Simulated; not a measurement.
## Formation energy and levels of the substitutional impurity C_F in LiF (Fm-3m)

Charge states of C_F in LiF (Fm-3m), set against the band edges. Model: a cell of 54 host atoms with 1 F taken out and 1 C put in.

Method: place-levels on PBEsol runs: charge-transition levels and formation energies with image-charge correction and potential alignment at the atomic sites; PAW set soft_1.

## (1) The structure

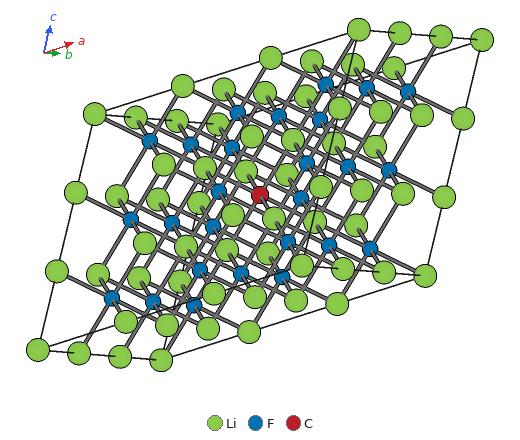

The starting structure, seen slightly off an axis (lithium green, fluorine blue, carbon red). Bonds to atoms that aren't drawn are left out. Some periodic images of atoms are drawn too.

The cell holds 54 atoms: 27 Li, 26 F and 1 C. Its edges and angles: a = 8.499 Å, b = 8.499 Å, c = 8.499 Å, α = 60.0°, β = 60.0°, γ = 60.0°. It derives from LiF (space group Fm-3m). Nearest the centre at fractional (0.500, 0.500, 0.500): C28 at 0.00 Å, Li29 at 2.00 Å, Li35 at 2.00 Å, Li51 at 2.00 Å, Li47 at 2.00 Å, Li45 at 2.00 Å, Li33 at 2.00 Å, F12 at 2.83 Å.

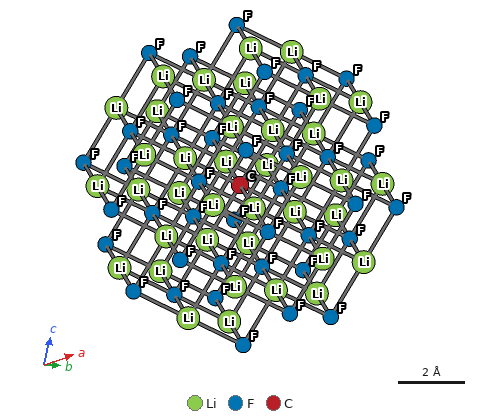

The atoms within 5 Å of the centre.

Coordinates:

```xyz
54
Lattice="0.0000 6.0099 6.0099 6.0099 0.0000 6.0099 6.0099 6.0099 0.0000" Properties=species:S:1:pos:R:3 pbc="T T T"
Li    0.0000    0.0000    0.0000
F     2.0033    2.0033    2.0033
Li    2.0033    2.0033    0.0000
F     4.0066    4.0066    2.0033
Li    4.0066    4.0066    0.0000
F     6.0099    6.0099    2.0033
Li    2.0033    0.0000    2.0033
F     4.0066    2.0033    4.0066
Li    4.0066    2.0033    2.0033
F     6.0099    4.0066    4.0066
Li    6.0099    4.0066    2.0033
F     8.0132    6.0099    4.0066
Li    4.0066    0.0000    4.0066
F     6.0099    2.0033    6.0099
Li    6.0099    2.0033    4.0066
F     8.0132    4.0066    6.0099
Li    8.0132    4.0066    4.0066
F    10.0165    6.0099    6.0099
Li    0.0000    2.0033    2.0033
F     2.0033    4.0066    4.0066
Li    2.0033    4.0066    2.0033
F     4.0066    6.0099    4.0066
Li    4.0066    6.0099    2.0033
F     6.0099    8.0132    4.0066
Li    2.0033    2.0033    4.0066
F     4.0066    4.0066    6.0099
Li    4.0066    4.0066    4.0066
C     6.0099    6.0099    6.0099
Li    6.0099    6.0099    4.0066
F     8.0132    8.0132    6.0099
Li    4.0066    2.0033    6.0099
F     6.0099    4.0066    8.0132
Li    6.0099    4.0066    6.0099
F     8.0132    6.0099    8.0132
Li    8.0132    6.0099    6.0099
F    10.0165    8.0132    8.0132
Li    0.0000    4.0066    4.0066
F     2.0033    6.0099    6.0099
Li    2.0033    6.0099    4.0066
F     4.0066    8.0132    6.0099
Li    4.0066    8.0132    4.0066
F     6.0099   10.0165    6.0099
Li    2.0033    4.0066    6.0099
F     4.0066    6.0099    8.0132
Li    4.0066    6.0099    6.0099
F     6.0099    8.0132    8.0132
Li    6.0099    8.0132    6.0099
F     8.0132   10.0165    8.0132
Li    4.0066    4.0066    8.0132
F     6.0099    6.0099   10.0165
Li    6.0099    6.0099    8.0132
F     8.0132    8.0132   10.0165
Li    8.0132    8.0132    8.0132
F    10.0165   10.0165   10.0165
```

Known beforehand: the electronic dielectric constant, 2.09, and the static one, 9.46, from a response run on this crystal (DFPT, PBEsol) at that run's own cell.

The cell's shortest repeat is 8.5 Å.

## (2) What was run first

A transition level is the Fermi level at which two charge states cost the same, so each charge needs its own total energy, at its own relaxed structure.

Each atom starts 0.05 Å or so off its site in a random direction: a symmetric start keeps its symmetry, and would miss off-centre moves and Jahn–Teller distortions. Forces are taken at one point at (¼, ¼, ¼). The cell holds 2 electrons more than the neutral one, with a uniform background that keeps it neutral on the whole. The electron count is odd, so at least one spin is unpaired; this run locks the moment at 1 μB.

The sampling was tested on the host first: at the k-points planned (1x1x1 shifted 0.25 0.25 0.25) its energy lies 0.006 eV an atom from the dense-mesh value, under the bound of 0.02 eV set for this test; that bounds the host's error, not the defect's.

One state's input; the others differ in charge, spin, start and seed, and in occupations where the table says so.

Contents of qm2_M1.relax/input.yaml:

```yaml
crystal:
  lattice:
    - [0.0, 2.00329385, 2.00329385]
    - [2.00329385, 0.0, 2.00329385]
    - [2.00329385, 2.00329385, 0.0]
  atoms:
    - { symbol: Li, position: [0.0, 0.0, 0.0] }
    - { symbol: F, position: [0.5, 0.5, 0.5] }
  supercell: [3, 3, 3]
  defects: [{ substitution: { at: 27, symbol: C } }]
total_charge: -2
basis:
  ecutwfc: 420
  xc_grid: 2
hamiltonian:
  xc: pbesol
  pseudopotentials: { kind: paw, paw: { folder: soft_1 }, xc_functional: pbe }
kpoints:
  mp_grid: { grid: [1, 1, 1], shift: [0.25, 0.25, 0.25] }
magnetization:
  spin_polarized: true
  initial_magnetization: 1
  spin_locking: { lock_magnetization: hard }
scf:
  occupations: { method: fixed }
  max_iter: 100
output:
  forces: true
  charged_corrections: { epsilon: 2.09, static_epsilon: 9.46 }
relax:
  f_tol: 0.02
  max_steps: 80
  random_displacement: { amplitude: 0.05, seed: 7142 }
checkpoint:
  write: "../qm2_M1.relax.run"
  compress: false
  write_wavefunctions: true
  write_every: 100000
```

Started as:

```console
> dft run input.yaml --threads 4 --pin off --max-ram 7536MiB --backend cpu --events-out ev --progress --plain --runs-dir out
```

Defect states can disperse in a cell of this size, so the energy is taken again at a 2×2×2 shifted mesh, on the relaxed structure.

The run of this state that the levels use, under PBEsol:

Contents of qm2_M1.point/input.yaml:

```yaml
crystal:
  checkpoint: "../qm2_M1.relax.run"
  host: checkpoint
total_charge: -2
basis:
  ecutwfc: 420
  xc_grid: 2
hamiltonian:
  xc: pbesol
  pseudopotentials: { kind: paw, paw: { folder: soft_1 }, xc_functional: pbe }
kpoints:
  mp_grid: { grid: [2, 2, 2], shift: [0.5, 0.5, 0.5] }
magnetization:
  spin_polarized: true
  initial_magnetization: 1
  spin_locking: { lock_magnetization: hard }
scf:
  occupations: { method: fermi_dirac, width: 0.01 }
  max_iter: 100
output:
  forces: true
  eigenvalues: true
  charged_corrections:
    epsilon: 2.09
    static_epsilon: 9.46
    defect_position: [0.5, 0.5, 0.5]
  eigenstates: { localisation: true }
  populations: true
  efg: {}
  band_densities: [{ bands: [v1, v1] }, { bands: [c1, c1] }]
  write_density: true
  write_potential: true
  volumetric_format: npy
  elf: true
checkpoint:
  read: "../qm2_M1.relax.run"
  write: "../qm2_M1.point.run"
  compress: false
  write_wavefunctions: false
  write_every: 100000
```

Relaxations under PBEsol at one point at (¼, ¼, ¼); times on 4 threads of Intel Xeon 6975P-C (Granite Rapids), shared host:

```tsv
charge	moment (μB)	occupations	outcome	steps	largest displacement against the far atoms (Å)	time
−2	1	fixed	converged	8	0.16	41 s
−1	0	fixed	not converged	-	-	13 s
−1	0	fermi-dirac	converged	4	0.09	17 s
−1	2	fixed	converged	7	0.11	30 s
0	1	fixed	converged	5	0.12	47 s
0	3	fixed	converged	4	0.11	18 s
+1	0	fixed	not converged	-	-	13 s
+1	0	fermi-dirac	converged	15	0.93	39 s
+1	2	fixed	converged	13	0.92	53 s
```

Single points under PBEsol at a 2×2×2 shifted mesh; times on 4 threads of Intel Xeon 6975P-C (Granite Rapids), shared host:

```tsv
charge	moment (μB)	occupations	outcome	time
−2	1	fermi-dirac	converged	29 s
−1	0	fermi-dirac	converged	13 s
−1	2	fermi-dirac	converged	26 s
0	1	fermi-dirac	converged	37 s
0	3	fermi-dirac	converged	26 s
+1	0	fermi-dirac	converged	10 s
+1	2	fermi-dirac	converged	25 s
```

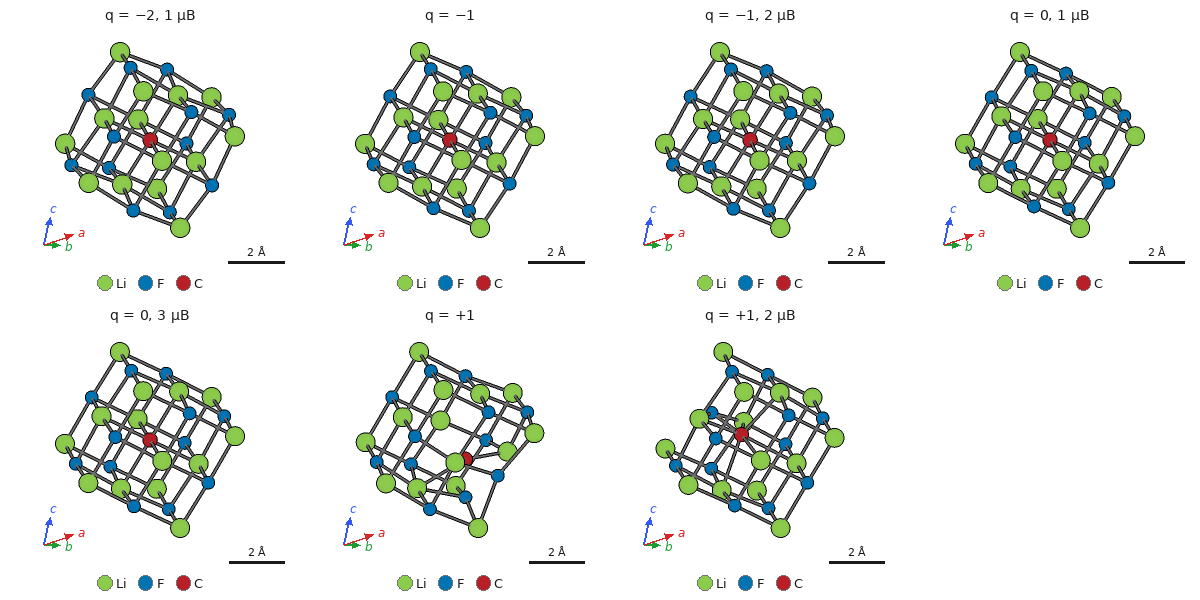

The structures near the centre after relaxation with PBEsol, by charge.

Distances (Å) from C28 to the nearest atoms after relaxation with PBEsol:

```tsv
charge	moment (μB)	1.	2.	3.	4.	5.	6.
−2	1	Li 1.92	Li 1.92	Li 1.93	Li 1.94	Li 1.94	Li 1.94
−1	0	Li 2.01	Li 2.01	Li 2.01	Li 2.01	Li 2.01	Li 2.01
−1	2	Li 2.01	Li 2.01	Li 2.01	Li 2.01	Li 2.01	Li 2.01
0	1	Li 2.12	Li 2.12	Li 2.12	Li 2.12	Li 2.13	Li 2.13
0	3	Li 2.12	Li 2.12	Li 2.12	Li 2.12	Li 2.12	Li 2.12
+1	0	F 1.65	F 1.65	Li 1.92	Li 2.07	Li 2.07	Li 2.50
+1	2	F 1.48	Li 2.08	Li 2.08	Li 2.19	Li 2.19	Li 2.37
```

## (3) Levels against the band edges, PBEsol

A charged cell interacts with its images and the background, and its potential has another zero than the host's. place-levels removes the first by a point-charge model, screened by the static dielectric constant since the ions have relaxed around the charge, and the second by comparing potentials at atoms far from the defect.

The host is a run of the defect-free crystal in the same cutoffs, grids and k-points, so that basis and sampling errors cancel in part in the differences. The host is run in a cell of 2 atoms on a matching mesh. Its band edges are searched through the zone by a band path, so the gap is smaller than, or equal to, that on the mesh. Chemical potentials are energies per atom of F (F2 molecule) and C (diamond), run with the same functional and cutoff. Carbon is taken as diamond, which semilocal functionals can put about 0.1 eV an atom over graphite.

Contents of levels.point.yaml:

```yaml
host:
  run: host.point.run
states: [qm2_M1.point.run, qm1.point.run, qm1_M2.point.run, q0_M1.point.run, q0_M3.point.run, qp1.point.run, qp1_M2.point.run]
geometry_from:
  qm2_M1.point.run: qm2_M1.relax.run
  qm1.point.run: qm1.relax_smeared.run
  qm1_M2.point.run: qm1_M2.relax.run
  q0_M1.point.run: q0_M1.relax.run
  q0_M3.point.run: q0_M3.relax.run
  qp1.point.run: qp1.relax_smeared.run
  qp1_M2.point.run: qp1_M2.relax.run
chemical_potentials:
  F:
    energy: -797.650638
    dataset: "<sha256 of the dataset>"
  C:
    energy: -246.668769
    dataset: "<sha256 of the dataset>"
epsilon: 2.09
static_epsilon: 9.46
vertical:
  - { from: qm2_M1.point.run, to: qm2_M1.point_neutral.run }
  - { from: qm1.point.run, to: qm1.point_neutral.run }
  - { from: qm1_M2.point.run, to: qm1_M2.point_neutral.run }
  - { from: qp1.point.run, to: qp1.point_neutral.run }
  - { from: qp1_M2.point.run, to: qp1_M2.point_neutral.run }
```

Started as:

```console
> dft place-levels levels.point.yaml -- --threads 4 --pin off --max-ram 7536MiB
```

Numbers of over 12 decimals in the logs are rounded to 6 here.

The program printed:

```text
[... repeated set-up lines and file paths are left out, and long positions are rounded to six places ...]
(+1/0) 3.057 eV above the valence edge, 6.000 eV under the conduction edge
(0/-1) 6.101 eV above the valence edge, 2.956 eV under the conduction edge
(-1/-2) 7.677 eV above the valence edge, 1.380 eV under the conduction edge
formation energy of charge +1: +8.337 eV with the Fermi level at the valence edge
formation energy of charge 0: +11.394 eV with the Fermi level at the valence edge
formation energy of charge -1: +17.495 eV with the Fermi level at the valence edge
formation energy of charge -2: +25.172 eV with the Fermi level at the valence edge
vertical -2 to 0: no energy, since no alignment is typed
  the change from vertical[0].from (qm2_M1.point.run) to vertical[0].to (qm2_M1.point_neutral.run): by its potential at epsilon 2.09 it stands at 0.500 0.501 0.499, with an rms radius of about 1.3 Å (0.8 0.6 0.8 Å across the planes of the cell's vectors); [...]
vertical -1 to 0: no energy, since no alignment is typed
  the change from vertical[1].from (qm1.point.run) to vertical[1].to (qm1.point_neutral.run): by its potential at epsilon 2.09 it stands at 0.500 0.500 0.500, with an rms radius of about 1.2 Å (0.7 0.7 0.7 Å across the planes of the cell's vectors); [...]
vertical -1 to 0: no energy, since no alignment is typed
  the change from vertical[2].from (qm1_M2.point.run) to vertical[2].to (qm1_M2.point_neutral.run): by its potential at epsilon 2.09 it stands at 0.501 0.500 0.501, with an rms radius of about 1.1 Å (0.6 0.6 0.6 Å across the planes of the cell's vectors); [...]
vertical +1 to 0: no energy, since no alignment is typed
  the change from vertical[3].from (qp1.point.run) to vertical[3].to (qp1.point_neutral.run): by its potential at epsilon 2.09 it stands at 0.553 0.552 0.366, with an rms radius of about 2.1 Å (1.2 1.2 1.3 Å across the planes of the cell's vectors); [...]
vertical +1 to 0: no energy, since no alignment is typed
  the change from vertical[4].from (qp1_M2.point.run) to vertical[4].to (qp1_M2.point_neutral.run): by its potential at epsilon 2.09 it stands at 0.447 0.500 0.553, with an rms radius of about 1.1 Å (0.5 0.9 0.5 Å across the planes of the cell's vectors); [...]
  edges by pbesol, gap 9.057 eV; the host is sampled to repeats of 17.00 Å
  the defect's cells are sampled to repeats of 17.00 Å, like sampling
  charge +1: -26618.8319 eV with its correction of +0.339 eV, at epsilon 9.46, aligned at sites: +0.0482 eV, mean over 21 atomic sites at or beyond 4.25 Å from the defect at [0.5000, 0.5000, 0.5000], with +0.000000 for the charge's moments and without [...]
  charge 0: +0.000 eV for its dipole among its images, +0.000 omitted
  charge -1: -26607.6803 eV with its correction of +0.288 eV, at epsilon 9.46, aligned at sites: +0.0025 eV, mean over 21 atomic sites at or beyond 4.25 Å from the defect at [0.5000, 0.5000, 0.5000], with -0.000000 for the charge's moments and without [...]
  charge -2: -26599.0065 eV with its correction of +1.213 eV, at epsilon 9.46, aligned at sites: -0.0257 eV, mean over 21 atomic sites at or beyond 4.25 Å from the defect at [0.5000, 0.5000, 0.5000], with -0.000000 for the charge's moments and without [...]
  charge +1: states[5] (qp1.point.run) stands 0.925 eV higher, with a moment of 0.00 μB against 2.00
  charge 0: states[3] (q0_M1.point.run) stands 0.810 eV higher, with a moment of 1.00 μB against 3.00
  charge -1: states[1] (qm1.point.run) stands 0.928 eV higher, with a moment of 0.00 μB against 2.00
  states[1] (qm1.point.run): levels filled in part (TS 0.024 eV): its energy is of no whole electron's
  of states[6] (qp1_M2.point.run): its alignment with the host at atomic sites is doubtful: the cell is too small to show whether the defect's potential has decayed: take a larger one
  of states[4] (q0_M3.point.run): its alignment with the host at atomic sites is doubtful: the cell is too small to show whether the defect's potential has decayed: take a larger one
  of states[2] (qm1_M2.point.run): its alignment with the host at atomic sites is doubtful: the cell is too small to show whether the defect's potential has decayed: take a larger one
  of states[0] (qm2_M1.point.run): it parts from the run that its charge is read beside by 2 carriers, of which the mean alone is read, by its potential at epsilon 2.09, taken for that of held ions (one typed too small widens it): that is narrow, but one of [...]
  of states[5] (qp1.point.run): it parts from the run at its places by a charge that spreads by about 1.3 Å along one vector (1.2 Å or more is wide), by its potential at epsilon 2.09, taken for that of held ions (one typed too small widens it), where the cell [...]
  of states[3] (q0_M1.point.run): its alignment with the host at atomic sites is doubtful: the cell is too small to show whether the defect's potential has decayed: take a larger one
  of states[1] (qm1.point.run): its alignment with the host at atomic sites is doubtful: the cell is too small to show whether the defect's potential has decayed: take a larger one
  of vertical[0].from (qm2_M1.point.run): it parts from the run that its charge is read beside by 2 carriers, of which the mean alone is read, by its potential at epsilon 2.09, taken for that of held ions (one typed too small widens it): that is narrow, but [...]
  of vertical[0].to (qm2_M1.point_neutral.run): it set out from the moments of a save, which an earlier run chose (saved_moments_taken)
  vertical[1].from (qm1.point.run): levels filled in part (TS 0.024 eV): its energy is of no whole electron's
  of vertical[1].to (qm1.point_neutral.run): stability_check_not_made
  of vertical[2].to (qm1_M2.point_neutral.run): it set out from the moments of a save, which an earlier run chose (saved_moments_taken); stability_check_not_made
  of vertical[3].from (qp1.point.run): it parts from the run at its places by a charge that spreads by about 1.3 Å along one vector (1.2 Å or more is wide), by its potential at epsilon 2.09, taken for that of held ions (one typed too small widens it), where [...]
  of vertical[4].to (qp1_M2.point_neutral.run): it set out from the moments of a save, which an earlier run chose (saved_moments_taken)
```

The job ended after 0.57 s (4 threads of Intel Xeon 6975P-C (Granite Rapids), shared host).

Levels between the charges placed, in eV above the valence top:

```tsv
	gap (eV)	(+1/0)	(0/−1)	(−1/−2)
PBEsol	9.06	3.06	6.10	7.68
```

Corrections by state:

```tsv
charge	moment (μB)	image terms and alignment (eV)	band filling (eV)	ε used	over the lowest of its charge, as the program ranks them, band filling apart (eV)
+1	2.0	0.339	-	9.46	0.000
0	3.0	0.000	-	-	0.000
−1	2.0	0.288	-	9.46	0.000
−2	1.0	1.213	-	9.46	0.000
+1	0.0	0.281	-	9.46	0.925
0	1.0	0.000	-	-	0.810
−1	0.0	0.281	-	9.46	0.928
```

The charged structures listed were also run neutral, and place-levels reads from each pair, by the potential or the spins, how wide the charge is by which they differ; that can be the carrier of either run.

```tsv
charge	rms radius (Å)	spread where it is widest against the cell (Å)	wide from (Å)	reading
+1	1.1	0.86	1.20	narrow
−1	1.1	0.65	1.20	narrow
−2	1.3	0.83	1.20	narrow
```

The neutral runs of these pairs need not share the spin of the lowest neutral state, and very wide values only mean spread over the cell.

From the program's caveats on the states, each cut to its opening words:

- charge +1 (2 μB), 0 (3 μB), −1 (2 μB), −2 (1 μB), +1, 0 (1 μB), −1: its alignment with the host at atomic sites is doubtful: the cell is too small to show whether the defect's potential has decayed: take a larger one
- charge −2 (1 μB): it parts from the run that its charge is read beside by 2 carriers, of which the mean alone is read, by its potential at epsilon 2.09, taken for that of held [...]
- charge +1: it parts from the run at its places by a charge that spreads by about 1.3 Å along one vector (1.2 Å or more is wide), by its potential at epsilon 2.09, taken [...]

The host's formation energy from the elements is -2.957 eV per atom; it sets how far the chemical potentials can move.

Limit set by the element alone; other compounds of these elements are not counted. Chemical potentials from the elements' reference states: F 0.00 eV, Li -5.91 eV, C 0.00 eV. Formation energies (F-rich), with the Fermi level at the valence top and at the conduction bottom (gap 9.06 eV):

```tsv
charge	at valence top (eV)	at conduction bottom (eV)	correction included (eV)
+1	8.34	17.39	0.34
0	11.39	11.39	0.00
−1	17.50	8.44	0.29
−2	25.17	7.06	1.21
```

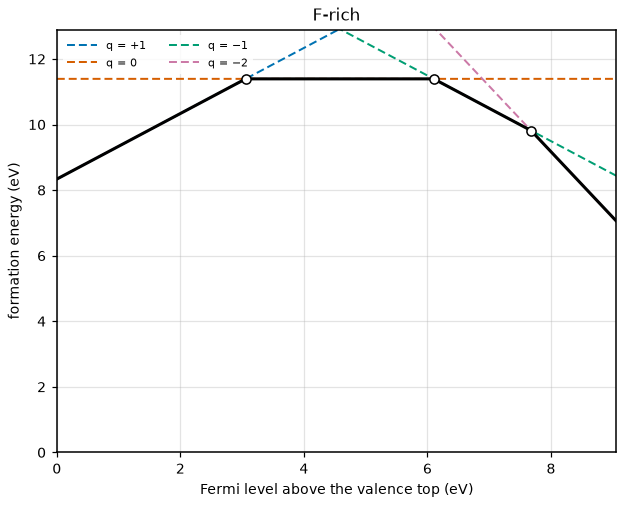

Formation energy against Fermi level; the thick line follows the lowest charge state and circles mark the transition levels.

Limit set by the element alone; other compounds of these elements are not counted. Chemical potentials from the elements' reference states: Li 0.00 eV, F -5.91 eV, C 0.00 eV. Formation energies (Li-rich), with the Fermi level at the valence top and at the conduction bottom (gap 9.06 eV):

```tsv
charge	at valence top (eV)	at conduction bottom (eV)	correction included (eV)
+1	2.42	11.48	0.34
0	5.48	5.48	0.00
−1	11.58	2.52	0.29
−2	19.26	1.14	1.21
```

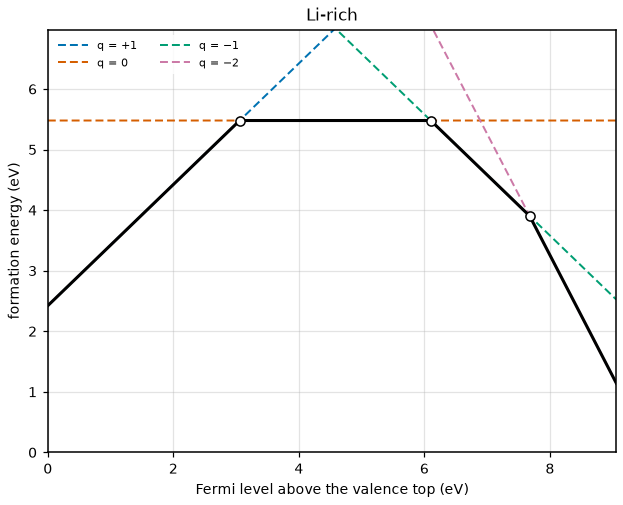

Formation energy against Fermi level; the thick line follows the lowest charge state and circles mark the transition levels.

## (4) What came out

- gap of the host: 9.06 eV (PBEsol)
- level (plus 1/0): 3.06 eV above the valence top
- level (0/minus 1): 6.10 eV above the valence top
- level (minus 1/minus 2): 7.68 eV above the valence top
- lowest of the charges placed, just above the valence top (0.02 eV): +1
- lowest of the charges placed, just below the conduction bottom (0.02 eV): −2
- lowest formation energy at mid-gap of the charges run, F-rich: 11.39 eV
- lowest formation energy at mid-gap of the charges run, Li-rich: 5.48 eV

**Reading.** Of the charges placed (−2, −1, 0 and +1), the lowest changes at 3.06 eV (+1/0), 6.10 eV (0/−1) and 7.68 eV (−1/−2) above the valence top, in a gap of 9.06 eV. Charges above +1 and below −2 were not placed, so these runs say nothing of levels that involve them. States placed: +1 at 2 μB and 0 μB; 0 at 3 μB and 1 μB; −1 at 2 μB and 0 μB; −2 at 1 μB. Other spin states or structures, where not listed, weren't placed. At charge +1 the atom put in ends up to 0.9 Å from its starting place, so the name tells the start alone and the levels can join different sites. C is taken at its element; compounds, which aren't counted here, bound the chemical potentials and would shift these formation energies. The program doubts the alignment of potentials for at least one state, a sign that the cell is small. Limits: the images are only 8.5 Å apart; PBEsol makes the gap too small and tends to spread out bound carriers; where a gas molecule sets a chemical potential or the host's formation energy, its binding is uncorrected.

[Logs are printed without paths, hosts, clocks, repeated set-up lines and the standing remarks that a program may print on its own settings, such as how far it seeks lower states.]

[Hosts, paths, dates, database ids (printed as entryN), source tags and the programs' standing remarks are cut or masked in the printed files.]

[Where a table of states has a column of steps, it counts the stored structures, which are thinned; the runs took as many ionic steps or more.]

[A defect's name tells the site on which it was built; relaxed atoms can leave that site.]

[For some hosts the program warned that the k-mesh of the response run may be too coarse for force constants and the static dielectric constant; such warnings are not shown here.]
